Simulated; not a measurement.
# LiPS3: a trial structure relaxed, part 3 of 4

Aim: relax LiPS3 from this start, structure reported for this formula (C2/m, No. 12), and see where it ends.

DFT PBE, scalar-relativistic, plane waves, PAW. Earlier steps stand in the parts before.

**4. Relaxing cell and atoms**

input.yaml reads:

```yaml
crystal:
  lattice:
    - [5.6613462093, -3.5983578663, 0.0]
    - [5.6613462093, 3.5983578663, 0.0]
    - [-3.9763765253, 0.0, 5.41800608]
  atoms:
    - { symbol: Li, position: [0.2414743287, 0.7585256713, 0.0] }
    - { symbol: Li, position: [0.7585256713, 0.2414743287, 0.0] }
    - { symbol: P, position: [0.8488728517, 0.8488728517, 0.2723069988] }
    - { symbol: P, position: [0.1511271483, 0.1511271483, 0.7276930012] }
    - { symbol: S, position: [0.7818934696, 0.2181065304, 0.5] }
    - { symbol: S, position: [0.2181065304, 0.7818934696, 0.5] }
    - { symbol: S, position: [0.8091091328, 0.8091091328, 0.9380455132] }
    - { symbol: S, position: [0.1908908672, 0.1908908672, 0.0619544868] }
    - { symbol: S, position: [0.6775706849, 0.6775706849, 0.285934103] }
    - { symbol: S, position: [0.3224293151, 0.3224293151, 0.714065897] }
basis:
  ecutwfc: 420
kpoints:
  mp_grid: { grid: [6, 6, 6] }
hamiltonian:
  xc: pbe
scf:
  occupations: { method: gaussian, width: 0.02 }
output:
  forces: true
  stress: true
  eigenvalues: true
relax:
  adjacent_minimum: "off"
  f_tol: 0.01
  max_steps: 80
  cell: { stress_tol: 0.05 }
```

On the command line:

```sh
> dft run input.yaml --threads 1 --pin off --max-ram 2560MiB --backend cpu --events-out ev --progress --plain --runs-dir out
```

Standard output:

```text
Warning: RAYON_NUM_THREADS=1 ignored (pool sized by the plan → 1); use --threads N
Engine: dft, aarch64-unknown-linux-gnu
Pseudopotentials: kind: paw
Pseudopotential: Li, paw, valence charge 3, recommended cutoff 420 eV (normal), Li.paw
Pseudopotential: P, paw, valence charge 5, recommended cutoff 420 eV (normal), P.paw
Pseudopotential: S, paw, valence charge 6, recommended cutoff 420 eV (normal), S.paw
Functional definition: PBE
  parameter kappa = 0.804
  parameter beta = 0.06672455060314922
  exchange = pbe_x(kappa = kappa, mu = beta*pi^2/3)
  correlation = pbe_c(beta = beta)
Crystal: 10 atoms, lattice volume = 220.746 Å³
Basis set: ecut = 420 eV, 4345 PW (Γ), exchange–correlation on 90×90×90 points (8 copies of the dense FFT grid, shifted against one another)
Bands: 36, of which v1, the nominal top of the filled ones, is band 26 counted from 1 (25 counted from 0)
Symmetry: 4 space group operations
Space group: C2/m (ITA 12), of the structure as read, at distance tolerance 6.0e-5 Å
k-points: 68 of 216
Non-local potential: Li, projectors of the file, l = 0: 3, l = 1: 2, l = 2: 1
Non-local potential: P, projectors of the file, l = 0: 2, l = 1: 2, l = 2: 2
Non-local potential: S, projectors of the file, l = 0: 2, l = 1: 2, l = 2: 2
PAW form: soft (Blöchl's): semilocal exchange-correlation on the pseudo side does not see the compensation charge
PAW one-centre angular grid: Li, 110 points (default); XC on 64 Gauss nodes
PAW one-centre angular grid: P, 110 points (default); XC on 64 Gauss nodes
PAW one-centre angular grid: S, 110 points (default); XC on 64 Gauss nodes
Initial density: superposition of atomic densities (neutral atoms: chi_scale 0, normalization atom), corrected by the library's trained network
Initial wavefunctions: pseudopotential atomic-orbital guess
Functional: x = pbe(κ = 0.804, μ = 0.2195149727645171), c = pbe(β = 0.06672455060314922)
SCF iter   1: F=—  HF=-7338.858814 eV  |F-HF|=—  |Δ(HF+E_count)|=         —  Δρ=1.47e-3  dr2=4.63e-3  ethr=1.77e-3  ⟨swp⟩=8.9  Hψ=13922  notcnv=0  defer=12
preconditioner: auto → Resta (q_TF=auto, 2.144 Å⁻¹)  ε∞=3.9  [insulator: Δε(μ)=1.752 eV  Ē_g=10.111 eV  σ=0.020 eV  W_gap=1.00  n_scr=34 (ndim 8)  ℏωp=17.3 eV  f_vac=0.004  D(μ)=0.00/eV (n_scr^D=0)  ε∞_Penn≈3.9]
SCF iter   2: F=—  HF=-7338.856224 eV  |F-HF|=—  |Δ(HF+E_count)|=   2.59e-3  Δρ=8.28e-4  dr2=1.59e-3  ethr=8.91e-6  ⟨swp⟩=3.2  Hψ=6138  notcnv=0  defer=172
SCF iter   3: F=—  HF=-7338.856691 eV  |F-HF|=—  |Δ(HF+E_count)|=   4.68e-4  Δρ=4.09e-4  dr2=2.81e-4  ethr=3.05e-6  ⟨swp⟩=2.4  Hψ=3905  notcnv=0  defer=172
SCF iter   4: F=—  HF=-7338.857060 eV  |F-HF|=—  |Δ(HF+E_count)|=   3.69e-4  Δρ=9.25e-5  dr2=3.82e-5  ethr=5.41e-7  ⟨swp⟩=2.0  Hψ=3917  notcnv=0  defer=172
SCF iter   5: F=—  HF=-7338.857008 eV  |F-HF|=—  |Δ(HF+E_count)|=   5.22e-5  Δρ=3.44e-5  dr2=4.68e-6  ethr=7.35e-8  ⟨swp⟩=2.2  Hψ=3306  notcnv=0  defer=172
SCF iter   6: F=—  HF=-7338.857009 eV  |F-HF|=—  |Δ(HF+E_count)|=   1.61e-6  Δρ=8.66e-6  dr2=3.89e-7  ethr=9.00e-9  ⟨swp⟩=2.0  Hψ=3414  notcnv=0  defer=172
SCF iter   7: F=-7338.857009 eV  HF=-7338.857009 eV  |F-HF|=8.00e-9  |Δ(HF+E_count)|=   7.97e-8  Δρ=3.22e-6  dr2=4.05e-8  ethr=1.92e-10  ⟨swp⟩=12.3  Hψ=12644  notcnv=0
SCF 1 converged in 7 iterations: F = -7338.857009 eV  dr2 = 4.05e-8
relax step   1: F+E_penalty+E_count = -7338.85700945 eV  Δ(F+E_penalty+E_count) = +0.000e0 eV  max|allowed force component| = 1.957e-2 eV/Å  Δτ_max = 0.0000 Å  P = +0.011 GPa  Ω = 220.746 Å³  (7 SCF iters, dr2 threshold 1.00e-7 eV, accepted)
Crystal: 10 atoms, lattice volume = 221.235 Å³
Basis set: ecut = 420 eV, 4357 PW (Γ), exchange–correlation on 90×90×90 points (8 copies of the dense FFT grid, shifted against one another)
Initial density: handed on by an earlier stage of this run
Initial wavefunctions: those handed on with the density
iter 1 solved again at ethr=6.79e-7 eV; its pass at ethr=3.10e-3 eV (dr2=3.53e-4 eV) is discarded
SCF iter   1: F=—  HF=-7338.857314 eV  |F-HF|=—  |Δ(HF+E_count)|=         —  Δρ=4.07e-4  dr2=3.32e-4  ethr=6.79e-7  ⟨swp⟩=3.2  Hψ=11645  notcnv=0
preconditioner: auto → Resta (q_TF=auto, 2.143 Å⁻¹)  ε∞=3.9  [insulator: Δε(μ)=1.762 eV  Ē_g=10.107 eV  σ=0.020 eV  W_gap=1.00  n_scr=34 (ndim 8)  ℏωp=17.3 eV  f_vac=0.004  D(μ)=0.00/eV (n_scr^D=0)  ε∞_Penn≈3.9]
SCF iter   2: F=—  HF=-7338.857256 eV  |F-HF|=—  |Δ(HF+E_count)|=   5.80e-5  Δρ=1.91e-4  dr2=5.28e-5  ethr=6.38e-7  ⟨swp⟩=2.1  Hψ=3650  notcnv=0
SCF iter   3: F=—  HF=-7338.857285 eV  |F-HF|=—  |Δ(HF+E_count)|=   2.89e-5  Δρ=4.98e-5  dr2=4.93e-6  ethr=1.01e-7  ⟨swp⟩=2.0  Hψ=3829  notcnv=0
SCF iter   4: F=—  HF=-7338.857213 eV  |F-HF|=—  |Δ(HF+E_count)|=   7.17e-5  Δρ=9.93e-6  dr2=3.37e-7  ethr=9.48e-9  ⟨swp⟩=2.4  Hψ=4024  notcnv=0
SCF iter   5: F=—  HF=-7338.857213 eV  |F-HF|=—  |Δ(HF+E_count)|=   1.51e-7  Δρ=3.64e-6  dr2=4.24e-8  ethr=6.48e-10  ⟨swp⟩=2.0  Hψ=3468  notcnv=0
SCF iter   6: F=-7338.857213 eV  HF=-7338.857213 eV  |F-HF|=1.10e-9  |Δ(HF+E_count)|=   2.69e-8  Δρ=1.10e-6  dr2=5.36e-9  ethr=4.61e-11  ⟨swp⟩=7.4  Hψ=11286  notcnv=0
the search or the solves at the SCF's close seem to have found levels that the self-consistency loop had missed (the run counts 1). By its estimate they hold under 1e-12 electrons; where the run keeps them, the occupations were computed again with them
SCF 2 converged in 6 iterations: F = -7338.857213 eV  dr2 = 5.36e-9
relax step   2: F+E_penalty+E_count = -7338.85721304 eV  Δ(F+E_penalty+E_count) = -2.036e-4 eV  max|allowed force component| = 9.310e-3 eV/Å  Δτ_max = 0.0077 Å  P = +0.005 GPa  Ω = 221.235 Å³  energy of the carried Pulay correction = -2.188e-5 eV  (6 SCF iters, dr2 threshold 2.39e-8 eV, accepted)
Crystal: 10 atoms, lattice volume = 221.631 Å³
Basis set: ecut = 420 eV, 4349 PW (Γ), exchange–correlation on 90×90×90 points (8 copies of the dense FFT grid, shifted against one another)
iter 1 solved again at ethr=9.76e-7 eV; its pass at ethr=3.10e-3 eV (dr2=5.08e-4 eV) is discarded
SCF iter   1: F=—  HF=-7338.857499 eV  |F-HF|=—  |Δ(HF+E_count)|=         —  Δρ=5.23e-4  dr2=4.63e-4  ethr=9.76e-7  ⟨swp⟩=3.0  Hψ=12231  notcnv=0
preconditioner: auto → Resta (q_TF=auto, 2.143 Å⁻¹)  ε∞=3.9  [insulator: Δε(μ)=1.758 eV  Ē_g=10.106 eV  σ=0.020 eV  W_gap=1.00  n_scr=34 (ndim 8)  ℏωp=17.3 eV  f_vac=0.004  D(μ)=0.00/eV (n_scr^D=0)  ε∞_Penn≈3.9]
SCF iter   2: F=—  HF=-7338.857421 eV  |F-HF|=—  |Δ(HF+E_count)|=   7.81e-5  Δρ=2.42e-4  dr2=6.65e-5  ethr=8.90e-7  ⟨swp⟩=2.2  Hψ=3642  notcnv=0
SCF iter   3: F=—  HF=-7338.857469 eV  |F-HF|=—  |Δ(HF+E_count)|=   4.85e-5  Δρ=6.34e-5  dr2=5.55e-6  ethr=1.28e-7  ⟨swp⟩=2.0  Hψ=3694  notcnv=0
SCF iter   4: F=—  HF=-7338.857476 eV  |F-HF|=—  |Δ(HF+E_count)|=   6.23e-6  Δρ=1.05e-5  dr2=3.09e-7  ethr=1.07e-8  ⟨swp⟩=2.2  Hψ=4027  notcnv=0
SCF iter   5: F=—  HF=-7338.857402 eV  |F-HF|=—  |Δ(HF+E_count)|=   7.37e-5  Δρ=3.77e-6  dr2=4.13e-8  ethr=5.94e-10  ⟨swp⟩=2.0  Hψ=3458  notcnv=0
SCF iter   6: F=—  HF=-7338.857402 eV  |F-HF|=—  |Δ(HF+E_count)|=   3.10e-8  Δρ=1.12e-6  dr2=4.74e-9  ethr=7.93e-11  ⟨swp⟩=2.1  Hψ=3770  notcnv=0
SCF iter   7: F=—  HF=-7338.857402 eV  |F-HF|=—  |Δ(HF+E_count)|=   1.69e-9  Δρ=2.81e-7  dr2=1.64e-10  ethr=9.11e-12  ⟨swp⟩=2.7  Hψ=4544  notcnv=0
SCF iter   8: F=-7338.857402 eV  HF=-7338.857402 eV  |F-HF|=7.28e-12  |Δ(HF+E_count)|=  2.80e-10  Δρ=5.11e-8  dr2=8.59e-12  ethr=1.00e-12  ⟨swp⟩=5.7  Hψ=9594  notcnv=0
SCF 3 converged in 8 iterations: F = -7338.857402 eV  dr2 = 8.59e-12
relax step   3: F+E_penalty+E_count = -7338.85740195 eV  Δ(F+E_penalty+E_count) = -1.889e-4 eV  max|allowed force component| = 1.968e-2 eV/Å  Δτ_max = 0.0093 Å  P = -0.004 GPa  Ω = 221.631 Å³  energy of the carried Pulay correction = -3.956e-5 eV  (8 SCF iters, accepted)
Crystal: 10 atoms, lattice volume = 221.850 Å³
iter 1 solved again at ethr=8.32e-7 eV; its pass at ethr=3.10e-3 eV (dr2=4.33e-4 eV) is discarded
SCF iter   1: F=—  HF=-7338.857575 eV  |F-HF|=—  |Δ(HF+E_count)|=         —  Δρ=4.86e-4  dr2=3.97e-4  ethr=8.32e-7  ⟨swp⟩=3.0  Hψ=12182  notcnv=0
preconditioner: auto → Resta (q_TF=auto, 2.142 Å⁻¹)  ε∞=3.9  [insulator: Δε(μ)=1.754 eV  Ē_g=10.106 eV  σ=0.020 eV  W_gap=1.00  n_scr=34 (ndim 8)  ℏωp=17.3 eV  f_vac=0.004  D(μ)=0.00/eV (n_scr^D=0)  ε∞_Penn≈3.9]
SCF iter   2: F=—  HF=-7338.857510 eV  |F-HF|=—  |Δ(HF+E_count)|=   6.51e-5  Δρ=2.26e-4  dr2=5.92e-5  ethr=7.64e-7  ⟨swp⟩=2.2  Hψ=3667  notcnv=0
SCF iter   3: F=—  HF=-7338.857571 eV  |F-HF|=—  |Δ(HF+E_count)|=   6.02e-5  Δρ=5.61e-5  dr2=4.37e-6  ethr=1.14e-7  ⟨swp⟩=2.0  Hψ=3766  notcnv=0
SCF iter   4: F=—  HF=-7338.857500 eV  |F-HF|=—  |Δ(HF+E_count)|=   7.01e-5  Δρ=8.94e-6  dr2=2.07e-7  ethr=8.41e-9  ⟨swp⟩=2.5  Hψ=4101  notcnv=0
SCF iter   5: F=—  HF=-7338.857501 eV  |F-HF|=—  |Δ(HF+E_count)|=   1.58e-7  Δρ=2.95e-6  dr2=2.89e-8  ethr=4.66e-11  ⟨swp⟩=7.9  Hψ=12343  notcnv=0
SCF iter   6: F=-7338.857501 eV  HF=-7338.857501 eV  |F-HF|=2.17e-9  |Δ(HF+E_count)|=   1.93e-8  Δρ=1.04e-6  dr2=5.10e-9  ethr=4.66e-11  ⟨swp⟩=5.2  Hψ=8590  notcnv=0
SCF 4 converged in 6 iterations: F = -7338.857501 eV  dr2 = 5.10e-9
relax step   4: F+E_penalty+E_count = -7338.85750057 eV  Δ(F+E_penalty+E_count) = -9.862e-5 eV  max|allowed force component| = 1.285e-2 eV/Å  Δτ_max = 0.0081 Å  P = -0.009 GPa  Ω = 221.850 Å³  energy of the carried Pulay correction = -4.934e-5 eV  (6 SCF iters, dr2 threshold 2.42e-8 eV, accepted)
Crystal: 10 atoms, lattice volume = 221.978 Å³
Basis set: ecut = 420 eV, 4343 PW (Γ), exchange–correlation on 90×90×90 points (8 copies of the dense FFT grid, shifted against one another)
iter 1 solved again at ethr=1.76e-7 eV; its pass at ethr=3.10e-3 eV (dr2=9.13e-5 eV) is discarded
SCF iter   1: F=—  HF=-7338.857529 eV  |F-HF|=—  |Δ(HF+E_count)|=         —  Δρ=2.15e-4  dr2=8.36e-5  ethr=1.76e-7  ⟨swp⟩=3.0  Hψ=11579  notcnv=0
preconditioner: auto → Resta (q_TF=auto, 2.142 Å⁻¹)  ε∞=3.9  [insulator: Δε(μ)=1.751 eV  Ē_g=10.106 eV  σ=0.020 eV  W_gap=1.00  n_scr=34 (ndim 8)  ℏωp=17.3 eV  f_vac=0.004  D(μ)=0.00/eV (n_scr^D=0)  ε∞_Penn≈3.9]
SCF iter   2: F=—  HF=-7338.857583 eV  |F-HF|=—  |Δ(HF+E_count)|=   5.40e-5  Δρ=1.03e-4  dr2=1.37e-5  ethr=1.61e-7  ⟨swp⟩=2.2  Hψ=3567  notcnv=0
SCF iter   3: F=—  HF=-7338.857580 eV  |F-HF|=—  |Δ(HF+E_count)|=   2.36e-6  Δρ=2.55e-5  dr2=1.10e-6  ethr=2.63e-8  ⟨swp⟩=1.9  Hψ=3539  notcnv=0
SCF iter   4: F=—  HF=-7338.857508 eV  |F-HF|=—  |Δ(HF+E_count)|=   7.25e-5  Δρ=4.49e-6  dr2=6.73e-8  ethr=2.12e-9  ⟨swp⟩=2.1  Hψ=4013  notcnv=0
SCF iter   5: F=—  HF=-7338.857508 eV  |F-HF|=—  |Δ(HF+E_count)|=   2.74e-8  Δρ=1.79e-6  dr2=1.18e-8  ethr=1.99e-11  ⟨swp⟩=7.6  Hψ=11615  notcnv=0
SCF iter   6: F=-7338.857508 eV  HF=-7338.857508 eV  |F-HF|=7.55e-11  |Δ(HF+E_count)|=   5.57e-9  Δρ=5.01e-7  dr2=1.07e-9  ethr=1.99e-11  ⟨swp⟩=5.0  Hψ=8360  notcnv=0
SCF 5 converged in 6 iterations: F = -7338.857508 eV  dr2 = 1.07e-9
relax step   5: F+E_penalty+E_count = -7338.85750787 eV  Δ(F+E_penalty+E_count) = -7.299e-6 eV  max|allowed force component| = 5.903e-3 eV/Å  Δτ_max = 0.0032 Å  P = -0.009 GPa  Ω = 221.978 Å³  energy of the carried Pulay correction = -5.504e-5 eV  (6 SCF iters, dr2 threshold 1.03e-8 eV, accepted)
Basis set: ecut = 420 eV, 4343 PW (Γ), exchange–correlation on 90×90×96 points (8 copies of the dense FFT grid, shifted against one another)
Initial wavefunctions: pseudopotential atomic-orbital guess (no wavefunctions were taken with the density)
iter 1 solved again at ethr=2.43e-6 eV; its pass at ethr=3.10e-3 eV (dr2=1.26e-3 eV) is discarded
SCF iter   1: F=—  HF=-7338.857594 eV  |F-HF|=—  |Δ(HF+E_count)|=         —  Δρ=1.65e-5  dr2=4.00e-8  ethr=2.43e-6  ⟨swp⟩=4.2  Hψ=21427  notcnv=0
eigensolver tolerance schedule: the retry pair's looser diagonalisation over-reported the residual by 31509.05 of it (diagonalisation noise at an unbounded share of the residual, at the tolerance the schedule requests for it); recorded, not acted on — ethr = c·dr2/N_el stays at c = 1.0e-1
SCF iter   2: F=—  HF=-7338.857577 eV  |F-HF|=—  |Δ(HF+E_count)|=   1.74e-5  Δρ=8.37e-6  dr2=1.46e-8  ethr=7.70e-11  ⟨swp⟩=4.1  Hψ=6569  notcnv=0
SCF iter   3: F=—  HF=-7338.857580 eV  |F-HF|=—  |Δ(HF+E_count)|=   3.02e-6  Δρ=4.88e-6  dr2=3.28e-9  ethr=2.81e-11  ⟨swp⟩=2.7  Hψ=3588  notcnv=0
SCF iter   4: F=-7338.857581 eV  HF=-7338.857581 eV  |F-HF|=3.40e-9  |Δ(HF+E_count)|=   1.56e-6  Δρ=2.94e-7  dr2=7.67e-11  ethr=1.00e-12  ⟨swp⟩=5.5  Hψ=12431  notcnv=0
SCF 6 converged in 4 iterations: F = -7338.857581 eV  dr2 = 7.67e-11
relax step   6: F+E_penalty+E_count = -7338.85758141 eV  Δ(F+E_penalty+E_count) = -7.354e-5 eV  max|allowed force component| = 5.917e-3 eV/Å  Δτ_max = 0.0000 Å  P = -0.008 GPa  Ω = 221.978 Å³  stress off target by 1.83e-2 GPa  SCF on the basis re-selected at this cell (its energy is not comparable with the rows above)  (4 SCF iters)
basis re-selected at this cell: Δ(F+E_penalty+E_count) = -7.354e-5 eV, ΔP = +0.001 GPa vs the last step (what re-selecting the basis moved, of the pressure what is left beyond the Pulay correction that the steps carried, after the strain that the cell walked since its last selection, with what the two solves' SCF thresholds leave and, on support functions, any second-order correction that the steps lacked; it is no measure of the basis error at this ecutwfc). The dense FFT grid was sized anew with the basis: this SCF ran on 45×45×48 points, the steps before it on 45×45×45, so part of this shift can come from that change (see relax.cell in the input reference). This SCF's stress stands 1.83e-2 GPa from its target on what of the cell is left free (relax.cell.stress_tol is 5.00e-2 GPa) and its largest allowed force component is 5.92e-3 eV/Å (relax.f_tol is 1.00e-2 eV/Å): within both
SCF converged after 4 iterations
Free energy (F): -7338.857581 eV
Harris-Foulkes:  -7338.857581 eV  (|F-HF|=3.40e-9)
Internal energy: -7338.857581 eV  (E = F + TS)
E sigma→0 (E₀):  -7338.857581 eV
Fermi energy:    3.976221 eV
--- Per-component energies (eV) ---
  E_band       = -292.075907
  E_kinetic    = 829.250600
  E_local      = -1499.222916  (includes V_loc(G=0)·N_el)
  E_nonlocal   = 169.889995
  E_hartree    = 476.310026
  E_xc         = -727.946435
  E_vxc        = -674.544571  (∫ρ·V_xc dr)
  E_paw        = -4782.105060  (= ΣΔE_a)
  E_vpaw       = -70.069162  (= ΣTr[D̂ρ^β])
  E_aug_tail   = 0.000040  (compensation charges beyond the density's cutoff)
  E_ewald      = -1805.033831
  E_smearing   = -0.000000  (= −TS)
  E_closure    = 0.000000  (closes the sum)
  Σ components = -7338.857581   (vs F -7338.857581, Δ=0.00e0)
--- Forces (eV/Å), atoms counted from 1 ---
  atom   1  Li    -0.00000000     0.00141844    -0.00000000
  atom   2  Li     0.00000000    -0.00141844     0.00000000
  atom   3  P      0.00334227     0.00000000    -0.00105679
  atom   4  P     -0.00334227     0.00000000     0.00105679
  atom   5  S     -0.00000000    -0.00591714     0.00000000
  atom   6  S      0.00000000     0.00591714    -0.00000000
  atom   7  S     -0.00043695     0.00000000     0.00125311
  atom   8  S      0.00043695     0.00000000    -0.00125311
  atom   9  S     -0.00438802     0.00000000    -0.00114387
  atom  10  S      0.00438802     0.00000000     0.00114387
  max |Σ_I F_I| component: 8.67e-19 eV/Å
--- Stress (GPa, compression-positive) ---
        0.005181       0.000000      -0.006220
        0.000000      -0.018317       0.000000
       -0.006224       0.000000      -0.010669
  P = ⅓ Tr σ = -0.0079 GPa (-0.079 kbar)
--- Band table (eV; the first three rows and the last of 68) ---
  k-point 0: bands = ["-41.9888", "-41.9877", "-12.8786", "-11.0047", "-9.6481", "-9.4361", "-8.9279", "-8.9150", "-5.5582", "-4.6961", "-2.9336", "-2.0233", "-1.8596", "-1.1661", "-1.1115", "0.0350", "0.6514", "1.2653", "1.4077", "1.6211", "1.6707", "1.8526", "2.3766", "2.4726", "2.7645", "3.1009", "5.2135", "5.8591", "6.0639", "7.0226", "7.3268", "7.5309", "7.7180", "8.2454", "8.7139", "9.3819"]
  k-point 1: bands = ["-41.9888", "-41.9877", "-12.8567", "-11.0541", "-9.6521", "-9.4083", "-8.9496", "-8.9314", "-5.5508", "-4.5628", "-2.8535", "-2.0630", "-1.8716", "-1.1073", "-1.0600", "-0.0203", "0.5201", "1.0434", "1.4203", "1.6345", "1.6421", "1.8586", "2.1354", "2.4956", "2.8499", "3.0398", "5.2516", "6.0396", "6.0412", "7.0825", "7.3540", "7.6753", "7.8117", "8.2607", "8.9482", "9.3637"]
  k-point 2: bands = ["-41.9888", "-41.9877", "-12.8101", "-11.1522", "-9.6600", "-9.3585", "-8.9899", "-8.9622", "-5.5203", "-4.3028", "-2.6717", "-2.0823", "-1.9125", "-1.0482", "-0.9945", "-0.1884", "0.3531", "0.8697", "1.1598", "1.3978", "1.6142", "2.0527", "2.0698", "2.4905", "2.8027", "2.8453", "5.4249", "5.8975", "6.3841", "7.1935", "7.4523", "7.7684", "8.0640", "8.4198", "9.0194", "9.6918"]
  k-point 67: bands = ["-41.9888", "-41.9877", "-12.8362", "-11.0434", "-9.6559", "-9.4195", "-9.1368", "-8.8726", "-5.6179", "-4.1446", "-2.9035", "-2.1781", "-1.6730", "-1.0887", "-0.9080", "0.1973", "0.4618", "1.0377", "1.0886", "1.3850", "1.8312", "1.8693", "2.3402", "2.4656", "2.4844", "2.5368", "4.8516", "5.7471", "5.9426", "7.2176", "7.4093", "7.6183", "8.1917", "8.5158", "9.2634", "9.3093"]
--- Relaxed structure (5 steps of the walk, 5 accepted, 1 SCFs on fresh bases) ---
  F+E_penalty+E_count = -7338.85758141 eV   max|allowed force component| = 5.917e-3 eV/Å   (the final SCF, on the basis selected at the relaxed cell)
  cell:  # Å, volume = 221.9779 Å³
    - [5.653825684347915, -3.5888871583988524, -0.017706138761794093]
    - [5.653825684347915, 3.5888871583988524, -0.01770613876179408]
    - [-3.9880393924249344, 9.926432091954605e-18, 5.482365626504282]
  atoms:
    - { symbol: Li, position: [0.2423557154783088, 0.7576442845216914, 0.0] }
    - { symbol: Li, position: [0.7576442845216914, 0.2423557154783088, 4.336808689942018e-19] }
    - { symbol: P, position: [0.8491930595034335, 0.8491930595034335, 0.2735617307024359] }
    - { symbol: P, position: [0.1508069404965668, 0.1508069404965668, 0.7264382692975639] }
    - { symbol: S, position: [0.7813750045132679, 0.218624995486732, 0.49999999999999994] }
    - { symbol: S, position: [0.218624995486732, 0.7813750045132679, 0.49999999999999994] }
    - { symbol: S, position: [0.8105520690267669, 0.8105520690267669, 0.9431629069208215] }
    - { symbol: S, position: [0.18944793097323318, 0.18944793097323318, 0.0568370930791784] }
    - { symbol: S, position: [0.67725739050426, 0.67725739050426, 0.2859320987634582] }
    - { symbol: S, position: [0.32274260949574024, 0.32274260949574024, 0.7140679012365417] }
```

It took 2.9 min on 1 thread of Arm Neoverse V2, shared host; peak memory 0.82 GiB.

The steps of the relaxation:

| step | energy from step 1 (eV/cell) | largest force component (eV/Å) | pressure (GPa) | volume (Å³) |
| --- | --- | --- | --- | --- |
| 1 | 0.0000 | 0.0196 | 0.01 | 220.75 |
| 2 | -0.0002 | 0.0093 | 0.00 | 221.24 |
| 3 | -0.0004 | 0.0197 | 0.00 | 221.63 |
| 4 | -0.0005 | 0.0129 | -0.01 | 221.85 |
| 5 | -0.0005 | 0.0059 | -0.01 | 221.98 |
| 6 | -0.0006 | 0.0059 | -0.01 | 221.98 |

Step 1 is the start. Step 6 repeats the geometry before it on a plane-wave basis chosen anew for that cell, so its energy need not be comparable with the rows above.

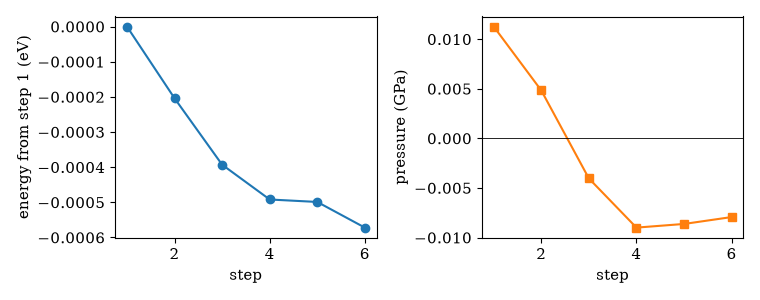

Energy and pressure along the relaxation.

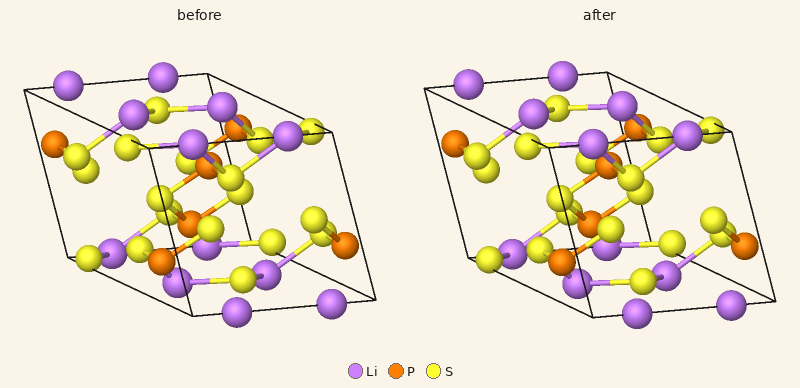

The structure before (left) and after (right) the relaxation, drawn at the same scale. The change is too small to see at this scale.

Lengths and angles in the start's conventional setting:

|  | before | after | change |
| --- | --- | --- | --- |
| a (Å) | 11.323 | 11.308 | -0.1 % |
| b (Å) | 7.197 | 7.178 | -0.3 % |
| c (Å) | 6.721 | 6.779 | +0.9 % |
| β (°) | 126.28 | 126.21 | 0.0 % |
| volume (Å³/atom) | 22.07 | 22.20 | +0.6 % |
| shortest distance (Å) | 1.995 | 1.995 | 0.0 % |
| space group (0.01 Å) | C2/m | C2/m | same |

The run keeps the 4 symmetry operations of the start, so it could not have lowered the symmetry.

(Continued in part 4 of 4.)
